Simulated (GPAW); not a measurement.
# Electron bands of MgI₂

A single layer of MgI₂ with a hexagonal cell, 3.4 Å from its lowest to its highest nuclei; a = 4.140 Å in the plane. The plot shows bands taken from a PBE calculation by GPAW (a plane-wave cutoff of 450 eV). Dots are the computed points. Zero is the top of the valence band.

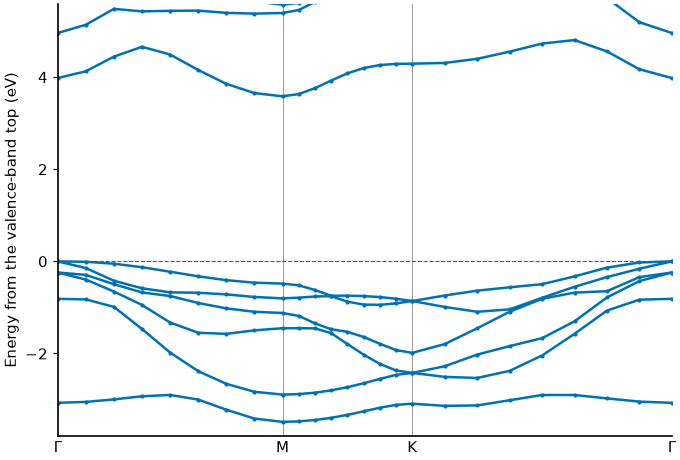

On the lines shown, the highest filled state is at Γ, the lowest empty one at M. The gap between them is 3.58 eV and indirect; the smallest vertical gap is 3.98 eV, at Γ. The top valence bands (6 of them) reach down to −3.5 eV. PBE as a rule gives too small a gap, so the measured one is probably larger. Spin–orbit coupling is left out.

| point | highest filled (eV) | lowest empty (eV) | difference (eV) |
| --- | --- | --- | --- |
| Γ | 0.00 | 3.98 | 3.98 |
| M | −0.48 | 3.58 | 4.07 |
| K | −0.86 | 4.29 | 5.15 |

Wall times in the study that this comes from, which may hold more runs than are used here (GPAW, PBE, MgI2, 3 atoms, cutoff 450 eV), all on 8 MPI ranks of Arm Neoverse V2, shared host:

| run | k-mesh | wall time |
| --- | --- | --- |
| SCF | 9×9×1 | 6 s |
| bands | – | 8.3 s |

Each time is that of one step. Some steps read the files of earlier runs, which need not all be listed here.
